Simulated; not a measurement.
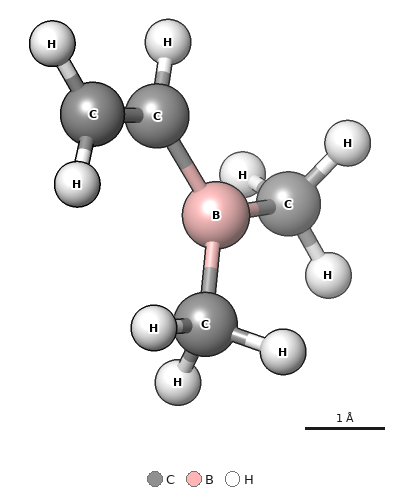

*The input geometry (ball-and-stick view, seen at a tilt).*

Bond lengths as drawn: B–C 1.56 to 1.57 Å, C–C 1.33 Å and C–H 1.09 to 1.10 Å.

**C4H9B: single-point calculation**

- system: C4H9B, SMILES C=CB(C)C
- method: RKS PBE0-D4/def2-TZVPP

The geometry comes from this level: PBE0-D4/def2-TZVP.

Log
```
Functional definition: PBE0
  name "PBE0"
  cite "Adamo & Barone, J. Chem. Phys. 110, 6158 (1999) doi:10.1063/1.478522"
  cite "Perdew, Burke & Ernzerhof, Phys. Rev. Lett. 77, 3865 (1996) doi:10.1103/PhysRevLett.77.3865"
  parent pbe
  parameter a = 0.25
  parameter kappa = 0.804
  parameter beta = 0.06672455060314922
  exchange = (1 - a)*pbe_x(kappa = kappa, mu = beta*pi^2/3) + a*exact_x
  correlation = pbe_c(beta = beta)
1420 factors; their error is unknown
mean field evaluation 1: about -4953.6460 eV, gradient 7.4e1 eV
mean field evaluation 2: about -4950.9707 eV, gradient 7.7e1 eV
mean field evaluation 4: about -4966.3318 eV, gradient 6.2e0 eV
mean field evaluation 8: about -4966.4269 eV, gradient 4.0e-2 eV
mean field evaluation 16: about -4966.4147 eV, gradient 4.3e-5 eV
mean field -4966.41468242 eV, -182.5123732220 hartree, gradient 4.4e-5 eV, S^2 0.000000; 0 other end points of the search recorded, 0 dependent functions left out
reference -4966.41471727 eV, -182.5123745028 hartree; 19, 19 occupied and 262, 262 virtual orbitals, 1420 factors
Total energy: -4966.62715549 eV, -182.5201814636 hartree
```

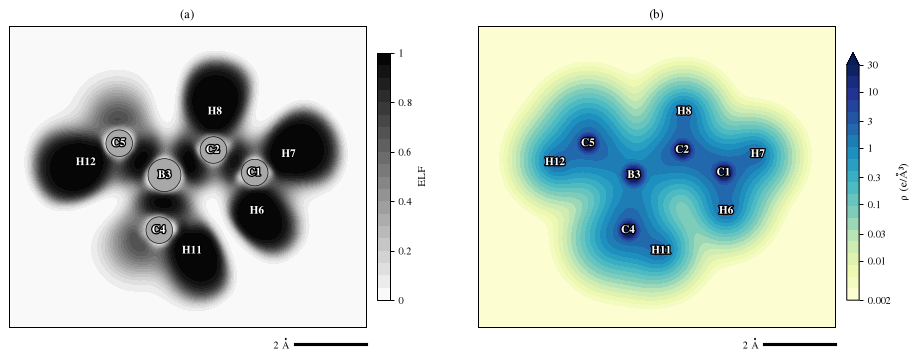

*(a) electron localisation function; (b) total electron density on the plane of atoms C2, C1 and H6. Grey discs, where drawn, cover atomic cores.*

The section cuts through C, B and H sites. C–C (1.33 Å): ρ is about 2.4 e/Å³ halfway; the ELF peaks at about 0.95 between the atoms (a multiple bond by its length, whose ELF region spreads away from the axis).

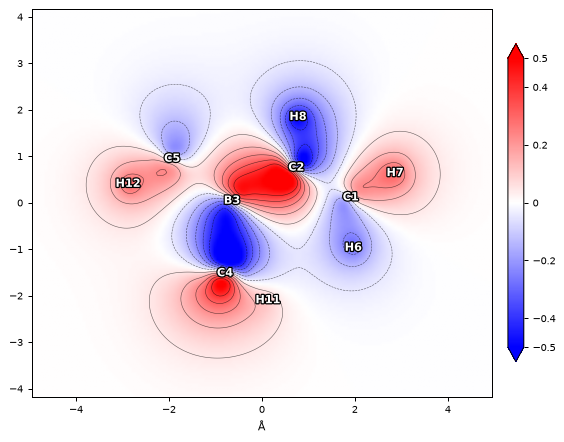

*One frontier orbital on the plane of atoms C2, B3 and C5 (values in Å⁻³ᐟ²; the overall sign is arbitrary).*

The HOMO−1, at −8.51 eV. Its weight (Hirshfeld) is mainly on C4 (25 %), C2 (20 %) and B3 (20 %).

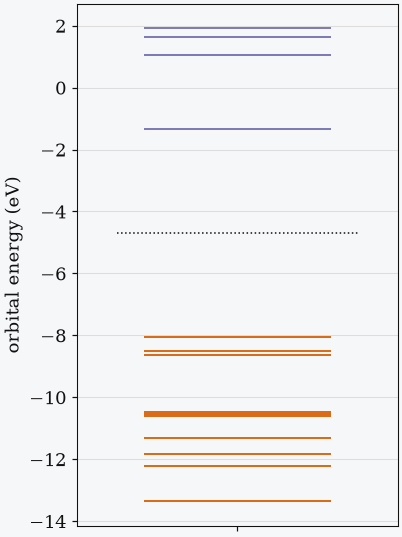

*Orbital energies near the frontier; the dotted line parts filled from empty levels, and levels within 0.02 eV of each other stand side by side.*

Highest filled −8.05 eV, lowest empty −1.34 eV, 6.71 eV apart.

The run was set up as follows.

The input
```yaml
crystal:
  periodic: [false, false, false]
  atoms:
    - {symbol: C, position_ang: [-2.208707, -0.327416, 0.127694]}
    - {symbol: C, position_ang: [-1.184422, 0.250678, -0.503018]}
    - {symbol: B, position_ang: [0.307126, 0.092650, -0.079668]}
    - {symbol: C, position_ang: [0.747263, -0.769872, 1.152194]}
    - {symbol: C, position_ang: [1.392194, 0.834970, -0.937843]}
    - {symbol: H, position_ang: [-2.054968, -0.958347, 0.998292]}
    - {symbol: H, position_ang: [-3.239852, -0.200764, -0.191027]}
    - {symbol: H, position_ang: [-1.425445, 0.869073, -1.368989]}
    - {symbol: H, position_ang: [1.316823, -0.141342, 1.848115]}
    - {symbol: H, position_ang: [1.459231, -1.536156, 0.821201]}
    - {symbol: H, position_ang: [-0.046919, -1.264132, 1.713668]}
    - {symbol: H, position_ang: [2.422405, 0.699993, -0.602969]}
    - {symbol: H, position_ang: [1.325719, 0.510731, -1.984263]}
    - {symbol: H, position_ang: [1.176755, 1.910734, -0.964388]}
basis:
  gaussian: {orbitals: def2-TZVPP}
hamiltonian: {xc: pbe0, dispersion: d4}
output: {orbitals: {seedname: orbitals}}
```

Run as:
```bash
dft run in.yaml --threads 4 --pin off --events-out ev --progress --plain --max-ram 10444MiB
```

Summary

- outcome: converged
- total energy: −4966.6272 eV
- mean-field energy: −4966.4147 eV
- dispersion energy: −0.2124 eV
- SCF solution under orbital rotations: stable
- HOMO: −8.05 eV
- LUMO: −1.34 eV
- hardware: 4 threads of Arm Neoverse V2, 23 GiB of memory available, shared host
- wall time: 3.1 s (CPU time 12 s)
- peak memory: 0.62 GiB
